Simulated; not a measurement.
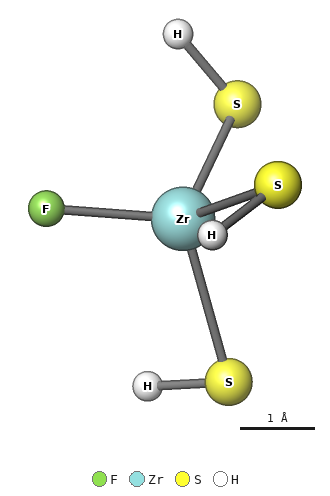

Figure 1. The starting structure (ball-and-stick view, seen at an oblique angle). Sticks mark near contacts.

# Molecular dynamics, with input and output: ZrH3S3F

The run: molecular dynamics of ZrH3S3F, SMILES [F][Zr]([SH])([SH])[SH]. Method and program: RKS r2SCAN-rvv10/def2-SVP.

The geometry comes from this level: PBE0-D4/def2-TZVP.

**Input**
```yaml
crystal:
  periodic: [false, false, false]
  atoms:
    - {symbol: F, position_ang: [-1.558568, 0.262657, 1.183412]}
    - {symbol: Zr, position_ang: [-0.064855, 0.010911, 0.048666]}
    - {symbol: S, position_ang: [2.027754, 0.220583, 1.255822]}
    - {symbol: S, position_ang: [-0.015061, 1.638526, -1.748142]}
    - {symbol: S, position_ang: [-0.076706, -2.185003, -0.979927]}
    - {symbol: H, position_ang: [1.505755, -0.452611, 2.302628]}
    - {symbol: H, position_ang: [-0.407332, 2.609151, -0.896378]}
    - {symbol: H, position_ang: [-1.410978, -2.104214, -1.166081]}
basis:
  gaussian: {orbitals: def2-SVP}
hamiltonian: {xc: {name: r2SCAN}, dispersion: rvv10}
md: {timestep: 1 fs, n_steps: 30, ensemble: nvt_nose_hoover, temperature: 500, initial_velocities: maxwell_boltzmann, seed: 322}
```

Command:
```bash
dft run in.yaml --threads 4 --pin off --events-out ev --progress --plain --max-ram 10444MiB
```

**The program's output**
```
Functional definition: r2SCAN+rVV10
  name "r2SCAN+rVV10"
  cite "Furness, Kaplan, Ning, Perdew & Sun, J. Phys. Chem. Lett. 11, 8208 (2020) doi:10.1021/acs.jpclett.0c02405"
  cite "Furness, Kaplan, Ning, Perdew & Sun, J. Phys. Chem. Lett. 11, 9248 (2020) doi:10.1021/acs.jpclett.0c03077"
  cite "Vydrov & Van Voorhis, J. Chem. Phys. 133, 244103 (2010) doi:10.1063/1.3521275"
  cite "Sabatini, Gorni & de Gironcoli, Phys. Rev. B 87, 041108(R) (2013) doi:10.1103/PhysRevB.87.041108"
  cite "Ning et al., Phys. Rev. B 106, 075422 (2022) doi:10.1103/PhysRevB.106.075422"
  parent "r2scan"
  parameter k0 = 0.174
  parameter k1 = 0.065
  parameter a1 = 4.9479
  exchange = r2scan_x(k0 = k0, k1 = k1, a1 = a1)
  correlation = r2scan_c + rvv10(11.95, 0.0093)
1215 factors; their error is unknown
mean field evaluation 1: about -36538.2956 eV, gradient 3.8e1 eV
mean field evaluation 2: about -36519.1428 eV, gradient 1.1e2 eV
mean field evaluation 4: about -36540.9354 eV, gradient 6.4e0 eV
mean field evaluation 8: about -36541.0536 eV, gradient 1.9e-1 eV
mean field evaluation 16: about -36540.9860 eV, gradient 1.5e-4 eV
mean field -36540.98604058 eV, -1342.8564686213 hartree, gradient 3.2e-5 eV, S^2 0.000000; 0 other end points of the search recorded, 0 dependent functions left out
the calculation of the forces begins
reference -36540.98607073 eV, -1342.8564697293 hartree; 36, 36 occupied and 78, 78 virtual orbitals, 1215 factors
md step     0: t =     0.00 fs  T =   500.0 K  F+E_penalty+E_count = -36540.98604058 eV  E_kin = 0.387780 eV  conserved = -36540.59826058 eV  (29 SCF iters)
these checks for a lower state are left out or cut short: starts, cluster_reference, orbital_swaps, neighbouring_geometries, increment
1215 factors; their error is unknown
mean field -36540.98237099 eV, -1342.8563337663 hartree, gradient 1.3e-5 eV, S^2 0.000000; 0 other end points of the search recorded, 0 dependent functions left out
the calculation of the forces begins
reference -36540.98240112 eV, -1342.8563348736 hartree; 36, 36 occupied and 78, 78 virtual orbitals, 1215 factors
md step     1: t =     1.00 fs  T =   495.7 K  F+E_penalty+E_count = -36540.98237099 eV  E_kin = 0.384423 eV  conserved = -36540.59794784 eV  (33 SCF iters)
[... from here on the SCF iterations and repeated set-up lines of each step are left out, up to the last step ...]
md step     2: t =     2.00 fs  T =   459.4 K  F+E_penalty+E_count = -36540.95272533 eV  E_kin = 0.356329 eV  conserved = -36540.59639789 eV  (33 SCF iters)
md step     3: t =     3.00 fs  T =   419.3 K  F+E_penalty+E_count = -36540.92014485 eV  E_kin = 0.325156 eV  conserved = -36540.59499683 eV  (33 SCF iters)
md step     4: t =     4.00 fs  T =   401.8 K  F+E_penalty+E_count = -36540.90625046 eV  E_kin = 0.311637 eV  conserved = -36540.59463726 eV  (31 SCF iters)
md step     5: t =     5.00 fs  T =   414.2 K  F+E_penalty+E_count = -36540.91667724 eV  E_kin = 0.321223 eV  conserved = -36540.59550645 eV  (33 SCF iters)
md step     6: t =     6.00 fs  T =   439.5 K  F+E_penalty+E_count = -36540.93788478 eV  E_kin = 0.340872 eV  conserved = -36540.59710593 eV  (32 SCF iters)
md step     7: t =     7.00 fs  T =   447.9 K  F+E_penalty+E_count = -36540.94550356 eV  E_kin = 0.347381 eV  conserved = -36540.59826671 eV  (32 SCF iters)
md step     8: t =     8.00 fs  T =   419.5 K  F+E_penalty+E_count = -36540.92285785 eV  E_kin = 0.325355 eV  conserved = -36540.59770453 eV  (31 SCF iters)
md step     9: t =     9.00 fs  T =   366.4 K  F+E_penalty+E_count = -36540.87949200 eV  E_kin = 0.284199 eV  conserved = -36540.59555621 eV  (32 SCF iters)
md step    10: t =    10.00 fs  T =   326.9 K  F+E_penalty+E_count = -36540.84733845 eV  E_kin = 0.253555 eV  conserved = -36540.59411529 eV  (32 SCF iters)
md step    11: t =    11.00 fs  T =   325.6 K  F+E_penalty+E_count = -36540.84725360 eV  E_kin = 0.252507 eV  conserved = -36540.59516142 eV  (32 SCF iters)
md step    12: t =    12.00 fs  T =   344.9 K  F+E_penalty+E_count = -36540.86426186 eV  E_kin = 0.267489 eV  conserved = -36540.59728957 eV  (32 SCF iters)
md step    13: t =    13.00 fs  T =   347.3 K  F+E_penalty+E_count = -36540.86684776 eV  E_kin = 0.269388 eV  conserved = -36540.59809920 eV  (33 SCF iters)
md step    14: t =    14.00 fs  T =   316.3 K  F+E_penalty+E_count = -36540.84164977 eV  E_kin = 0.245278 eV  conserved = -36540.59714560 eV  (33 SCF iters)
md step    15: t =    15.00 fs  T =   267.2 K  F+E_penalty+E_count = -36540.80185051 eV  E_kin = 0.207192 eV  conserved = -36540.59556632 eV  (32 SCF iters)
md step    16: t =    16.00 fs  T =   229.1 K  F+E_penalty+E_count = -36540.77121553 eV  E_kin = 0.177710 eV  conserved = -36540.59454576 eV  (33 SCF iters)
md step    17: t =    17.00 fs  T =   221.8 K  F+E_penalty+E_count = -36540.76554019 eV  E_kin = 0.172055 eV  conserved = -36540.59466480 eV  (33 SCF iters)
md step    18: t =    18.00 fs  T =   243.0 K  F+E_penalty+E_count = -36540.78297285 eV  E_kin = 0.188455 eV  conserved = -36540.59586110 eV  (32 SCF iters)
md step    19: t =    19.00 fs  T =   269.7 K  F+E_penalty+E_count = -36540.80507617 eV  E_kin = 0.209204 eV  conserved = -36540.59741782 eV  (32 SCF iters)
md step    20: t =    20.00 fs  T =   273.8 K  F+E_penalty+E_count = -36540.80865598 eV  E_kin = 0.212372 eV  conserved = -36540.59806262 eV  (32 SCF iters)
md step    21: t =    21.00 fs  T =   245.7 K  F+E_penalty+E_count = -36540.78535538 eV  E_kin = 0.190535 eV  conserved = -36540.59684110 eV  (32 SCF iters)
md step    22: t =    22.00 fs  T =   209.0 K  F+E_penalty+E_count = -36540.75451837 eV  E_kin = 0.162088 eV  conserved = -36540.59468174 eV  (33 SCF iters)
md step    23: t =    23.00 fs  T =   201.5 K  F+E_penalty+E_count = -36540.74794424 eV  E_kin = 0.156310 eV  conserved = -36540.59411165 eV  (33 SCF iters)
md step    24: t =    24.00 fs  T =   233.0 K  F+E_penalty+E_count = -36540.77384129 eV  E_kin = 0.180688 eV  conserved = -36540.59589147 eV  (32 SCF iters)
md step    25: t =    25.00 fs  T =   272.8 K  F+E_penalty+E_count = -36540.80631190 eV  E_kin = 0.211540 eV  conserved = -36540.59783590 eV  (32 SCF iters)
md step    26: t =    26.00 fs  T =   285.4 K  F+E_penalty+E_count = -36540.81588833 eV  E_kin = 0.221314 eV  conserved = -36540.59801751 eV  (33 SCF iters)
md step    27: t =    27.00 fs  T =   265.0 K  F+E_penalty+E_count = -36540.79837873 eV  E_kin = 0.205523 eV  conserved = -36540.59669260 eV  (33 SCF iters)
md step    28: t =    28.00 fs  T =   234.7 K  F+E_penalty+E_count = -36540.77295490 eV  E_kin = 0.181996 eV  conserved = -36540.59517271 eV  (33 SCF iters)
md step    29: t =    29.00 fs  T =   222.9 K  F+E_penalty+E_count = -36540.76281939 eV  E_kin = 0.172903 eV  conserved = -36540.59449403 eV  (32 SCF iters)
these checks for a lower state are left out or cut short: starts, cluster_reference, orbital_swaps, neighbouring_geometries, increment
1215 factors; their error is unknown
mean field -36540.77854993 eV, -1342.8488434805 hartree, gradient 1.3e-5 eV, S^2 0.000000; 0 other end points of the search recorded, 0 dependent functions left out
the calculation of the forces begins
reference -36540.77857981 eV, -1342.8488445789 hartree; 36, 36 occupied and 78, 78 virtual orbitals, 1215 factors
1215 factors; their error is unknown
mean field evaluation 256: about -36540.7866 eV, gradient 4.7e0 eV
mean field -36540.77854993 eV, -1342.8488434805 hartree, gradient 1.2e-5 eV, S^2 0.000000; 1 other end points of the search recorded, 0 dependent functions left out
the calculation of the forces begins
reference -36540.77857981 eV, -1342.8488445789 hartree; 36, 36 occupied and 78, 78 virtual orbitals, 1215 factors
md step    30: t =    30.00 fs  T =   243.0 K  F+E_penalty+E_count = -36540.77854993 eV  E_kin = 0.188481 eV  conserved = -36540.59503898 eV  (31 SCF iters)
```

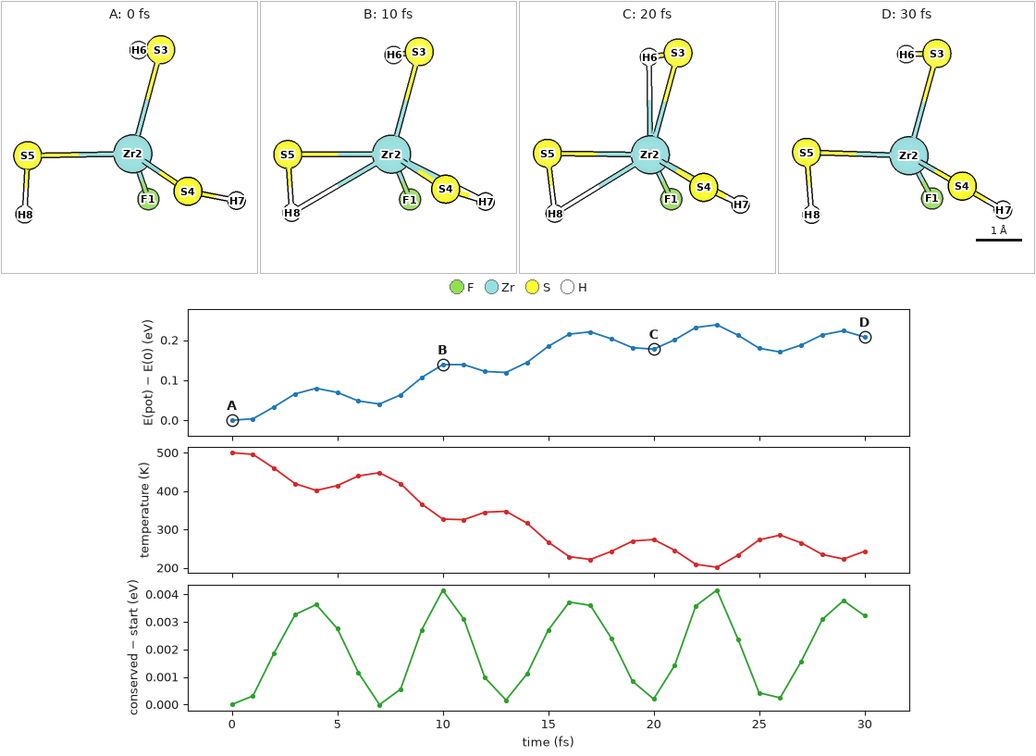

Figure 2. Frames of the molecular dynamics (ball-and-stick, seen at a tilt) above the curves, on which the letters mark them. The trajectory kept here has 31 frames over 30 fs. The temperature starts at 500 K, ranges from 202 to 500 K and averages 245 K over the second half. The potential energy ends 0.207 eV above its first value. The conserved quantity stays within 0.0042 eV. After an unweighted best fit of the last frame on the first, the root-mean-square displacement is 0.25 Å, and H8 has moved furthest (0.41 Å).

```
Total energy: -36540.77857981 eV, -1342.8488445789 hartree
Atom 0 at    -1.549515     0.399603     1.278969 Å, force    -0.161300    -0.099082    -0.018939 eV/Å
Atom 1 at    -0.120132    -0.006546     0.073608 Å, force    -0.206275    -0.014516     0.225974 eV/Å
Atom 2 at     1.986459     0.232797     1.137824 Å, force     0.325640    -0.390670     0.804446 eV/Å
Atom 3 at     0.076564     1.556325    -1.697190 Å, force    -0.694257     1.103257     0.097518 eV/Å
Atom 4 at     0.027759    -2.143809    -1.020194 Å, force    -1.013591    -0.153182    -0.632441 eV/Å
Atom 5 at     1.464155    -0.620321     2.096764 Å, force     0.283152     0.372374    -0.313306 eV/Å
Atom 6 at    -0.685059     2.381777    -0.851866 Å, force     0.584625    -0.469032    -0.647744 eV/Å
Atom 7 at    -1.183119    -1.794664    -1.649821 Å, force     0.882007    -0.349149     0.484491 eV/Å
Dipole moment:    -0.316951     0.049900     0.105282 e Å
```

**Trajectory as extended XYZ (Å, eV, eV/Å), 12 of the 31 frames kept, from step=0 to step=30**
```
8
Properties=species:S:1:pos:R:3:forces:R:3 step=0 time_fs=0.0 energy=-36540.98604 temperature=500.0
F    -1.5586    0.2627    1.1834   -0.2130   0.0360   0.1621
Zr   -0.0649    0.0109    0.0487    0.1312  -0.0219  -0.0996
S     2.0278    0.2206    1.2558    0.1848   0.1274  -0.1056
S    -0.0151    1.6385   -1.7481    0.0567  -0.0783  -0.2287
S    -0.0767   -2.1850   -0.9799    0.2136  -0.1257  -0.0122
H     1.5058   -0.4526    2.3026   -0.0861  -0.1149   0.1751
H    -0.4073    2.6092   -0.8964   -0.0637   0.1637   0.1427
H    -1.4110   -2.1042   -1.1661   -0.2235   0.0137  -0.0339
8
Properties=species:S:1:pos:R:3:forces:R:3 step=3 time_fs=3.0 energy=-36540.92014 temperature=419.3
F    -1.5640    0.2786    1.1995    0.0091  -0.0139  -0.0284
Zr   -0.0677    0.0092    0.0491   -0.2061  -0.0057   0.1289
S     2.0189    0.2223    1.2396    0.0006  -0.2696   0.5660
S    -0.0042    1.6247   -1.7411   -0.3565   0.8547   0.5052
S    -0.0634   -2.1776   -0.9823   -1.1261  -0.0693  -0.2528
H     1.4664   -0.4889    2.2885    0.2320   0.2851  -0.4146
H    -0.4623    2.5763   -0.8152    0.3393  -0.6553  -0.6833
H    -1.4475   -2.0334   -1.2116    1.1077  -0.1260   0.1792
8
Properties=species:S:1:pos:R:3:forces:R:3 step=5 time_fs=5.0 energy=-36540.91668 temperature=414.2
F    -1.5676    0.2893    1.2102    0.1539  -0.0496  -0.1555
Zr   -0.0696    0.0081    0.0495   -0.4035   0.0005   0.2736
S     2.0130    0.2231    1.2295    0.0731  -0.2689   0.5990
S     0.0026    1.6167   -1.7357   -0.3666   0.8311   0.4326
S    -0.0559   -2.1728   -0.9842   -1.0168  -0.0893  -0.2617
H     1.4494   -0.5019    2.2627    0.2430   0.2856  -0.3885
H    -0.4851    2.5277   -0.7890    0.3374  -0.5465  -0.6673
H    -1.4263   -1.9913   -1.2346    0.9795  -0.1629   0.1677
8
Properties=species:S:1:pos:R:3:forces:R:3 step=8 time_fs=8.0 energy=-36540.92286 temperature=419.5
F    -1.5725    0.3050    1.2256    0.3439  -0.1003  -0.3291
Zr   -0.0729    0.0064    0.0503   -0.6285  -0.0046   0.4623
S     2.0044    0.2238    1.2156    0.4815   0.1440   0.0824
S     0.0120    1.6062   -1.7270    0.0891   0.0359  -0.5218
S    -0.0466   -2.1658   -0.9877    0.4776  -0.3427   0.0226
H     1.4385   -0.5047    2.2019   -0.0531  -0.1286   0.2226
H    -0.4992    2.4239   -0.7899   -0.1479   0.3913   0.2124
H    -1.3377   -1.9385   -1.2598   -0.5626   0.0050  -0.1514
8
Properties=species:S:1:pos:R:3:forces:R:3 step=11 time_fs=11.0 energy=-36540.84725 temperature=325.6
F    -1.5757    0.3203    1.2395    0.4701  -0.1420  -0.4524
Zr   -0.0768    0.0047    0.0515   -0.7990  -0.0118   0.6032
S     1.9971    0.2249    1.2020    0.7055   0.3263  -0.0899
S     0.0217    1.5960   -1.7196    0.3036  -0.2020  -0.9587
S    -0.0363   -2.1598   -0.9910    0.9710  -0.5106   0.1531
H     1.4243   -0.5170    2.1577   -0.1755  -0.3139   0.4771
H    -0.5248    2.3500   -0.7755   -0.3895   0.7518   0.5785
H    -1.2913   -1.8854   -1.2972   -1.0863   0.1023  -0.3108
8
Properties=species:S:1:pos:R:3:forces:R:3 step=14 time_fs=14.0 energy=-36540.84165 temperature=316.3
F    -1.5769    0.3349    1.2513    0.5187  -0.1726  -0.5094
Zr   -0.0814    0.0029    0.0533   -0.9322  -0.0072   0.6867
S     1.9916    0.2267    1.1883    0.4416  -0.1327   0.5423
S     0.0320    1.5855   -1.7144   -0.3209   0.6762   0.0077
S    -0.0238   -2.1550   -0.9941   -0.6456  -0.1977  -0.2851
H     1.3984   -0.5516    2.1485    0.1786   0.1434  -0.0978
H    -0.5773    2.3321   -0.7221    0.2262  -0.0495  -0.4579
H    -1.3221   -1.8272   -1.3569    0.5337  -0.2599   0.1134
8
Properties=species:S:1:pos:R:3:forces:R:3 step=16 time_fs=16.0 energy=-36540.77122 temperature=229.1
F    -1.5763    0.3443    1.2580    0.5165  -0.1861  -0.5192
Zr   -0.0850    0.0018    0.0548   -0.9716  -0.0057   0.7140
S     1.9886    0.2278    1.1799    0.3303  -0.3429   0.8162
S     0.0385    1.5793   -1.7112   -0.5799   0.9912   0.3477
S    -0.0161   -2.1522   -0.9965   -1.1536  -0.0829  -0.4649
H     1.3874   -0.5708    2.1415    0.3356   0.3524  -0.3410
H    -0.6056    2.3230   -0.7016    0.4809  -0.3236  -0.8388
H    -1.3274   -1.7984   -1.3941    1.0418  -0.4024   0.2859
8
Properties=species:S:1:pos:R:3:forces:R:3 step=19 time_fs=19.0 energy=-36540.80508 temperature=269.7
F    -1.5736    0.3576    1.2660    0.4711  -0.1936  -0.5020
Zr   -0.0911    0.0000    0.0577   -0.9231  -0.0177   0.7171
S     1.9850    0.2287    1.1690    0.5137  -0.1440   0.5911
S     0.0470    1.5722   -1.7056   -0.3424   0.7179  -0.1068
S    -0.0069   -2.1482   -1.0012   -0.4917  -0.2737  -0.2821
H     1.3938   -0.5761    2.1088    0.1919   0.1483  -0.0720
H    -0.6155    2.2889   -0.7277    0.2245   0.0143  -0.4307
H    -1.2663   -1.7829   -1.4310    0.3561  -0.2514   0.0854
8
Properties=species:S:1:pos:R:3:forces:R:3 step=22 time_fs=22.0 energy=-36540.75452 temperature=209.0
F    -1.5686    0.3701    1.2717    0.3698  -0.1854  -0.4377
Zr   -0.0981   -0.0017    0.0613   -0.7842  -0.0310   0.6671
S     1.9828    0.2293    1.1596    0.8507   0.3255   0.0519
S     0.0548    1.5669   -1.7005    0.3497  -0.0150  -1.1270
S     0.0011   -2.1450   -1.0065    0.9854  -0.7196   0.2761
H     1.4152   -0.5708    2.0721   -0.1371  -0.3294   0.4969
H    -0.6098    2.2595   -0.7863   -0.4875   0.7870   0.5599
H    -1.1814   -1.7868   -1.4636   -1.1469   0.1678  -0.4872
8
Properties=species:S:1:pos:R:3:forces:R:3 step=25 time_fs=25.0 energy=-36540.80631 temperature=272.8
F    -1.5621    0.3817    1.2754    0.2013  -0.1628  -0.3100
Zr   -0.1059   -0.0035    0.0655   -0.6174  -0.0249   0.5446
S     1.9828    0.2306    1.1505    0.6993   0.1194   0.2792
S     0.0632    1.5618   -1.6980    0.0437   0.3223  -0.7310
S     0.0112   -2.1436   -1.0112    0.2136  -0.5088  -0.0174
H     1.4284   -0.5888    2.0723   -0.0006  -0.1291   0.2655
H    -0.6382    2.2893   -0.8076   -0.1750   0.4244   0.1495
H    -1.1770   -1.7813   -1.5314   -0.3649  -0.0405  -0.1804
8
Properties=species:S:1:pos:R:3:forces:R:3 step=27 time_fs=27.0 energy=-36540.79838 temperature=265.0
F    -1.5571    0.3891    1.2771    0.0613  -0.1407  -0.1980
Zr   -0.1115   -0.0047    0.0686   -0.4819  -0.0165   0.4278
S     1.9839    0.2317    1.1448    0.4505  -0.2451   0.6752
S     0.0690    1.5588   -1.6976   -0.4880   0.8893  -0.0990
S     0.0186   -2.1435   -1.0144   -0.7657  -0.2263  -0.4772
H     1.4360   -0.6086    2.0870    0.2230   0.2327  -0.1496
H    -0.6684    2.3326   -0.8109    0.3704  -0.1858  -0.4798
H    -1.1985   -1.7777   -1.5881    0.6304  -0.3075   0.3007
8
Properties=species:S:1:pos:R:3:forces:R:3 step=30 time_fs=30.0 energy=-36540.77855 temperature=243.0
F    -1.5495    0.3996    1.2790   -0.1613  -0.0991  -0.0189
Zr   -0.1201   -0.0065    0.0736   -0.2063  -0.0145   0.2260
S     1.9865    0.2328    1.1378    0.3256  -0.3907   0.8044
S     0.0766    1.5563   -1.6972   -0.6943   1.1033   0.0975
S     0.0278   -2.1438   -1.0202   -1.0136  -0.1532  -0.6324
H     1.4642   -0.6203    2.0968    0.2832   0.3724  -0.3133
H    -0.6851    2.3818   -0.8519    0.5846  -0.4690  -0.6477
H    -1.1831   -1.7947   -1.6498    0.8820  -0.3491   0.4845
```

**Key numbers**

- outcome: finished
- mean temperature over the second half: 245 K
- trajectory: 30 steps, 30 fs
- ensemble: nvt_nose_hoover
- temperature in the input: 500 K
- time step: 1 fs
- potential energy (last step): −36540.7786 eV
- SCF solution under orbital rotations (last step): stable
- largest force (length of the vector) (last step): 1.307 eV/Å
- dipole moment (last step): 1.62 D
- hardware: 4 threads of Arm Neoverse V1, 23 GiB of memory available, shared host
- wall time: 3.6 min (CPU time 14 min)
- peak memory: 0.24 GiB

**Notes**

So short a trajectory is not equilibrated. The mean temperature stays far from the 500 K of the thermostat over the second half: the run isn't equilibrated.
